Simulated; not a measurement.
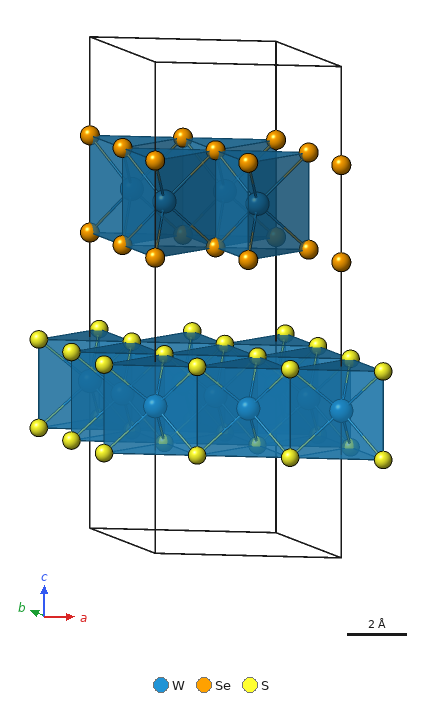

Fig. 1: The input geometry (polyhedral view of the 2 × 2 repeat of the cell, with the vacuum cut short, seen slightly off an axis; polyhedra are completed across the faces of the cell). An atom can appear more than once, as a periodic image.

Single-point calculation, with input and output: WSeS

WSeS (P3m1, 6 atoms in the cell), computed with DFT r2SCAN, scalar-relativistic, plane waves, PAW, no spin polarisation.

The structure derives from a Materials Project entry.

The program's output
```
Engine: dft, aarch64-unknown-linux-gnu
Pseudopotentials: kind: paw
Pseudopotential: W, paw, valence charge 14, recommended cutoff 500 eV (meta_gga), W.paw
Pseudopotential: Se, paw, valence charge 16, recommended cutoff 500 eV (meta_gga), Se.paw
Pseudopotential: S, paw, valence charge 6, recommended cutoff 500 eV (meta_gga), S.paw
Functional definition: r2SCAN
  parameter k0 = 0.174
  parameter k1 = 0.065
  parameter a1 = 4.9479
  exchange = r2scan_x(k0 = k0, k1 = k1, a1 = a1)
  correlation = r2scan_c
Crystal: 6 atoms, lattice volume = 208.039 Å³
Basis set: ecut = 500 eV, 5213 PW (Γ), exchange–correlation on 96×96×720 points (64 copies of the dense FFT grid, shifted against one another)
Bands: 44, of which v1, the nominal top of the filled ones, is band 36 counted from 1 (35 counted from 0)
Symmetry: 6 space group operations
Space group: P3m1 (ITA 156), of the structure as read, at distance tolerance 5.9e-5 Å
k-points: 24 of 162 (time reversal used)
Non-local potential: W, projectors of the file, l = 0: 3, l = 1: 2, l = 2: 2, l = 3: 1
Non-local potential: Se, projectors of the file, l = 0: 2, l = 1: 2, l = 2: 3, l = 3: 1
Non-local potential: S, projectors of the file, l = 0: 2, l = 1: 2, l = 2: 2
PAW form: soft (Blöchl's): semilocal exchange-correlation on the pseudo side does not see the compensation charge
PAW frozen core: W, regenerated for the run's functional (the file was generated under x = pbe(κ = 0.804, μ = 0.2195149727645171), c = pbe(β = 0.06672455060314922))
PAW frozen core: Se, regenerated for the run's functional (the file was generated under x = pbe(κ = 0.804, μ = 0.2195149727645171), c = pbe(β = 0.06672455060314922))
PAW frozen core: S, regenerated for the run's functional (the file was generated under x = pbe(κ = 0.804, μ = 0.2195149727645171), c = pbe(β = 0.06672455060314922))
PAW one-centre angular grid: W, 590 points (default); XC on 160 Gauss nodes
PAW one-centre angular grid: Se, 590 points (default); XC on 160 Gauss nodes
PAW one-centre angular grid: S, 302 points (default); XC on 160 Gauss nodes
Initial density: superposition of atomic densities (neutral atoms: chi_scale 0, normalization atom), corrected by the library's trained network
Initial wavefunctions: pseudopotential atomic-orbital guess
Functional: x = r2scan, c = r2scan; τ floored in thin density (d = 2e-4 eV/Å³)
SCF iter   1: F=—  HF=-33566.781325 eV  |F-HF|=—  |Δ(HF+E_count)|=         —  Δρ=5.15e-3  dr2=5.35e-2  dr2_τ=1.23e-1  ethr=1.77e-3  ⟨swp⟩=9.1  Hψ=4813  notcnv=0
preconditioner: auto → Resta (q_TF=auto, 2.286 Å⁻¹)  ε∞=4.0  [insulator: Δε(μ)=0.892 eV  Ē_g=8.948 eV  σ=0.050 eV  W_gap=1.00  n_scr=34 (ndim 8)  ℏωp=15.4 eV  f_vac=0.433  D(μ)=0.00/eV (n_scr^D=0)  ε∞_Penn≈4.0  vacuum switching on, ρ_ref=5.8e-3 e/Å³]
SCF iter   2: F=—  HF=-33566.906830 eV  |F-HF|=—  |Δ(HF+E_count)|=   1.26e-1  Δρ=3.13e-3  dr2=1.63e-2  dr2_τ=2.01e-3  ethr=7.43e-5  ⟨swp⟩=3.5  Hψ=2683  notcnv=0  defer=58
SCF iter   3: F=—  HF=-33566.911565 eV  |F-HF|=—  |Δ(HF+E_count)|=   4.74e-3  Δρ=1.82e-3  dr2=3.38e-3  dr2_τ=4.25e-4  ethr=2.27e-5  ⟨swp⟩=2.0  Hψ=1352  notcnv=0  defer=58
SCF iter   4: F=—  HF=-33566.915134 eV  |F-HF|=—  |Δ(HF+E_count)|=   3.57e-3  Δρ=8.12e-4  dr2=1.81e-3  dr2_τ=6.12e-5  ethr=4.69e-6  ⟨swp⟩=2.3  Hψ=1810  notcnv=0  defer=58
SCF iter   5: F=—  HF=-33566.915742 eV  |F-HF|=—  |Δ(HF+E_count)|=   6.08e-4  Δρ=1.63e-4  dr2=8.66e-5  dr2_τ=8.67e-6  ethr=2.51e-6  ⟨swp⟩=2.0  Hψ=1499  notcnv=0  defer=58
SCF iter   6: F=—  HF=-33566.915804 eV  |F-HF|=—  |Δ(HF+E_count)|=   6.16e-5  Δρ=6.12e-5  dr2=1.36e-5  dr2_τ=7.75e-7  ethr=1.20e-7  ⟨swp⟩=3.4  Hψ=2176  notcnv=0  defer=58
SCF iter   7: F=—  HF=-33566.915822 eV  |F-HF|=—  |Δ(HF+E_count)|=   1.77e-5  Δρ=2.74e-5  dr2=5.73e-6  dr2_τ=2.40e-7  ethr=1.89e-8  ⟨swp⟩=2.2  Hψ=1435  notcnv=0  defer=58
SCF iter   8: F=—  HF=-33566.915825 eV  |F-HF|=—  |Δ(HF+E_count)|=   3.66e-6  Δρ=1.99e-5  dr2=2.19e-6  dr2_τ=8.55e-8  ethr=7.96e-9  ⟨swp⟩=2.7  Hψ=1440  notcnv=0  defer=58
SCF iter   9: F=—  HF=-33566.915826 eV  |F-HF|=—  |Δ(HF+E_count)|=   2.24e-7  Δρ=5.21e-6  dr2=1.37e-7  dr2_τ=4.07e-9  ethr=3.04e-9  ⟨swp⟩=2.0  Hψ=1333  notcnv=0  defer=58
SCF iter  10: F=-33566.915826 eV  HF=-33566.915826 eV  |F-HF|=9.84e-9  |Δ(HF+E_count)|=   1.61e-7  Δρ=2.31e-6  dr2=3.23e-8  dr2_τ=1.76e-9  ethr=1.39e-10  ⟨swp⟩=12.4  Hψ=4739  notcnv=0
SCF 1 converged in 10 iterations: F = -33566.915826 eV  dr2 = 3.23e-8
  greatest PAW one-centre occupation: 1.000 electrons in one spin orbital (limit 2), on the Se atom at site 2 (counted from 0), in its partial waves of l = 2
```

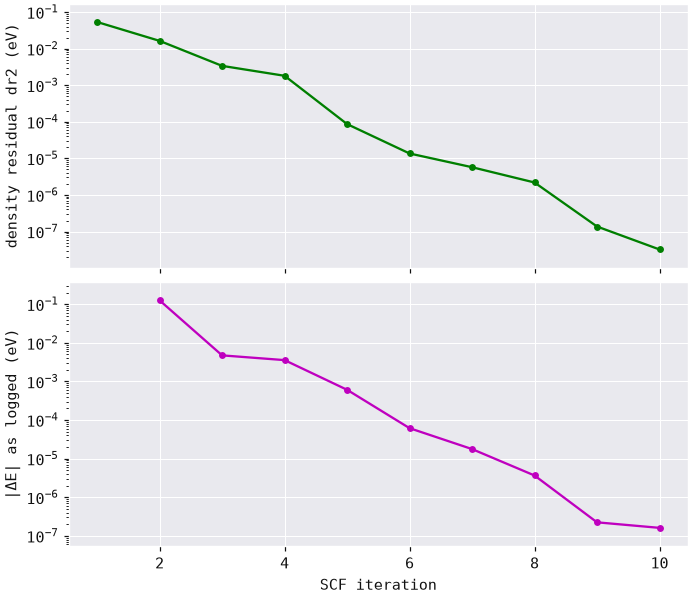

Fig. 2: Convergence of the self-consistent field: density residual dr2 and size of the energy change against the SCF iteration. The residual falls at every step.

```
SCF converged after 10 iterations
Free energy (F): -33566.915826 eV
Harris-Foulkes:  -33566.915826 eV  (|F-HF|=9.84e-9)
Internal energy: -33566.915826 eV  (E = F + TS)
E sigma→0 (E₀):  -33566.915826 eV
Fermi energy:    4.687093 eV
--- Per-component energies (eV) ---
  E_band       = -1659.340373
  E_kinetic    = 1355.616041
  E_local      = -51047.625050  (includes V_loc(G=0)·N_el)
  E_nonlocal   = -1130.759783
  E_hartree    = 24951.389622
  E_xc         = -879.200262
  E_vxc        = -921.996397  (∫ρ·V_xc dr)
  E_paw        = -22255.731333  (= ΣΔE_a)
  E_vpaw       = 136.303911  (= ΣTr[D̂ρ^β])
  E_aug_tail   = -0.000518  (compensation charges beyond the density's cutoff)
  E_vtau       = 46.332894  (kinetic-family band-sum trace: ∫τ·v_τ [+ j·A + Jᵃ·Aᵃ] dr)
  E_ewald      = 15444.320429
  E_core_change = -4.924972  (= ΣΔE_core)
  E_smearing   = -0.000000  (= −TS)
  E_closure    = -0.000000  (closes the sum)
  Σ components = -33566.915826   (vs F -33566.915826, Δ=0.00e0)
--- Forces (eV/Å), atoms counted from 1 ---
  atom   1  W      0.00000000     0.00000000     0.01135253
  atom   2  W      0.00000000     0.00000000    -0.01073609
  atom   3  Se    -0.00000000     0.00000000    -0.02785835
  atom   4  Se    -0.00000000     0.00000000     0.01921898
  atom   5  S      0.00000000     0.00000000     0.00052513
  atom   6  S      0.00000000     0.00000000     0.00753687
  max |Σ_I F_I| component: 3.91e-5 eV/Å
--- Stress (GPa, compression-positive) ---
       -0.169976       0.000000       0.000000
        0.000000      -0.169976       0.000000
        0.000000      -0.000000      -0.155133
  P = ⅓ Tr σ = -0.1650 GPa (-1.650 kbar)
--- Band table (eV; the first three rows and the last of 24) ---
  k-point 0: bands = ["-72.4515", "-71.5990", "-44.1490", "-44.1490", "-44.1482", "-44.1482", "-44.1178", "-44.1178", "-44.1158", "-44.1158", "-44.1045", "-44.1015", "-36.0378", "-35.9514", "-35.9514", "-35.2712", "-35.0946", "-35.0946", "-11.7939", "-11.3333", "-10.0531", "-9.9750", "-2.9065", "-2.3541", "0.3233", "0.3233", "1.2938", "1.5832", "1.5832", "1.8611", "1.8611", "2.0130", "3.0711", "3.0711", "3.5994", "4.0067", "6.4431", "6.4431", "6.6718", "6.6718", "7.5216", "7.5216", "7.6450", "7.6450"]
  k-point 1: bands = ["-72.4515", "-71.5990", "-44.1490", "-44.1490", "-44.1482", "-44.1482", "-44.1178", "-44.1178", "-44.1158", "-44.1158", "-44.1045", "-44.1015", "-36.0379", "-35.9514", "-35.9514", "-35.2712", "-35.0946", "-35.0946", "-11.7939", "-11.3333", "-10.0531", "-9.9750", "-2.9065", "-2.3541", "0.3233", "0.3233", "1.2938", "1.5832", "1.5832", "1.8611", "1.8611", "2.0130", "3.0711", "3.0711", "3.5994", "4.0067", "6.4431", "6.4431", "6.6718", "6.6718", "7.5216", "7.5216", "7.6450", "7.6450"]
  k-point 2: bands = ["-72.4499", "-71.5974", "-44.1489", "-44.1483", "-44.1483", "-44.1475", "-44.1180", "-44.1180", "-44.1162", "-44.1159", "-44.1042", "-44.1011", "-36.0315", "-35.9858", "-35.9594", "-35.2640", "-35.1288", "-35.1025", "-11.6008", "-11.1297", "-9.9764", "-9.8831", "-2.6796", "-2.0998", "-0.1474", "0.5095", "0.6836", "1.2974", "1.2989", "1.3840", "2.0545", "2.1264", "2.7440", "3.0170", "3.5242", "3.8239", "6.3528", "6.3608", "6.4985", "6.8029", "6.9829", "7.2193", "7.3993", "7.8398"]
  k-point 23: bands = ["-72.4358", "-71.5833", "-44.1468", "-44.1450", "-44.1449", "-44.1445", "-44.1203", "-44.1193", "-44.1176", "-44.1172", "-44.1016", "-44.0982", "-36.1680", "-36.1366", "-35.9770", "-35.3086", "-35.2785", "-35.2018", "-9.5213", "-9.2602", "-8.7526", "-8.6975", "-2.3065", "-1.9443", "-1.4827", "-1.3540", "-1.0446", "-0.5465", "-0.3948", "0.1851", "0.3517", "0.6601", "1.2141", "1.6261", "3.4679", "4.2482", "5.1259", "6.1808", "7.0481", "7.3774", "7.6539", "8.0599", "9.0474", "9.6942"]
--- Bader charges: 6 sites ---
  site symbol  charge [e]  shift [e]
     0      W      1.4870     0.0045
     1      W      1.1578     0.0029
     2     Se     -0.5791     0.0015
     3     Se     -0.5753     0.0015
     4      S     -0.7441     0.0022
     5      S     -0.7463     0.0022
  estimated error of the sums over rays = 7.2e-4 e
```

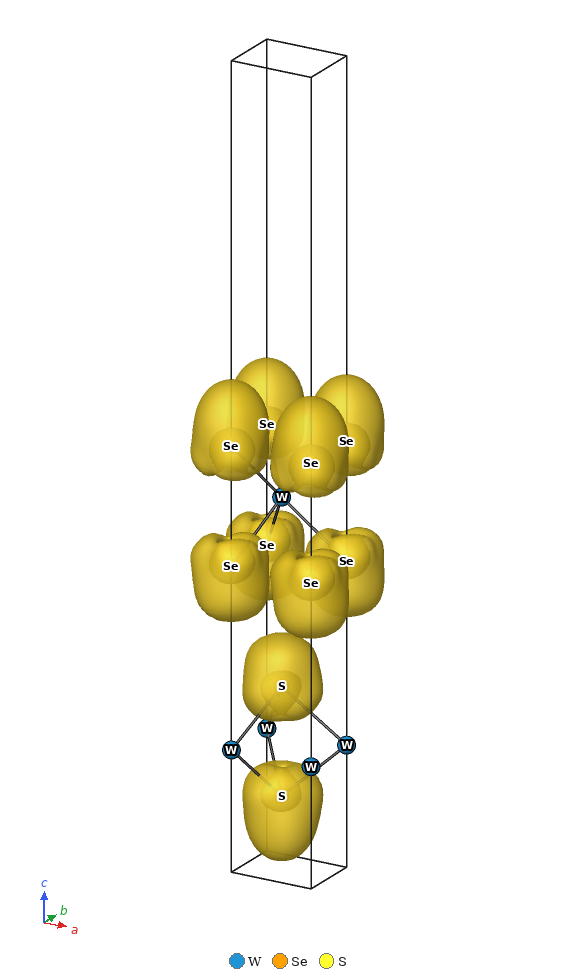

Fig. 3: Isosurface of the ELF at 0.7 (yellow), seen slightly off an axis. Core shells and regions of very low density are left out. Sticks mark near contacts. The outline is the cell set on symmetry axes. Profiles from the grid: W–S (2.42 Å): the ELF is about 0.50 at the midpoint. W–Se (2.52 Å): the ELF is about 0.55 at the midpoint. The fields are those of the smooth PAW valence density.

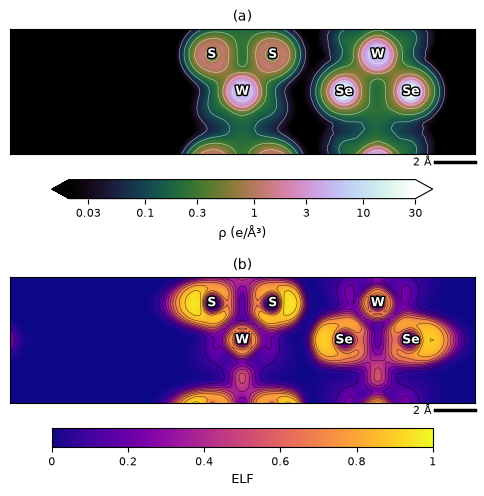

Fig. 4: (a) valence pseudo-density; (b) ELF on the (110) plane of the conventional cell. The section cuts through W, Se and S sites. W–S (2.42 Å): ρ at the midpoint is about 0.62 e/Å³; the ELF is about 0.50 at the midpoint. W–Se (2.52 Å): ρ is about 0.56 e/Å³ halfway; the ELF is about 0.55 at the midpoint. The density dies away to nearly zero in the voids. The ELF has a maximum of about 0.55 in the space between the atoms. The strong features right at W lie inside the PAW spheres (semicore, d or f shells) and say nothing about bonding.

This output came from the following input.

Input file
```yaml
crystal:
  lattice:
    - [3.2478306547, 0.0, 0.0]
    - [-1.6239153274, 2.8127038542, 0.0]
    - [0.0, 0.0, 22.77338267]
  atoms:
    - { symbol: W, position: [0.0, 0.0, 0.15054715] }
    - { symbol: W, position: [0.33333333, 0.66666667, 0.4513228] }
    - { symbol: Se, position: [0.0, 0.0, 0.52538137] }
    - { symbol: Se, position: [0.0, 0.0, 0.37720394] }
    - { symbol: S, position: [0.33333333, 0.66666667, 0.08304627] }
    - { symbol: S, position: [0.33333333, 0.66666667, 0.21810246] }
basis:
  ecutwfc: 500
  fft_grid_basis: typed
kpoints:
  mp_grid: { grid: [9, 9, 2] }
hamiltonian:
  xc: r2scan
  pseudopotentials: { kind: paw }
scf:
  occupations: { method: gaussian, width: 0.05 }
output:
  forces: true
  stress: true
  eigenvalues: true
  bader: true
  write_density: true
  volumetric_format: npy
  elf: true
```

Run as:
```bash
dft run input.yaml --threads 2 --pin off --max-ram 4096MiB --backend cpu --events-out ev --progress --plain --runs-dir out
```

Key numbers

| quantity | value |
| --- | --- |
| outcome | converged |
| space group (tolerance 0.01 Å) | P3m1 (156) |
| electrons treated | 72 |
| free energy | −33566.9158 eV |
| Fermi energy | 4.687 eV |
| gap on the k-point mesh | 0.88 eV |
| pressure | −0.17 GPa |
| largest force (length of the vector) | 0.028 eV/Å |
| hardware | 2 threads of Arm Neoverse N1, 98 GiB of memory available, shared host |
| wall time | 91 s (CPU time 3 min) |
| peak memory | 0.88 GiB |

Notes

Spin–orbit coupling is left out, which matters for W.
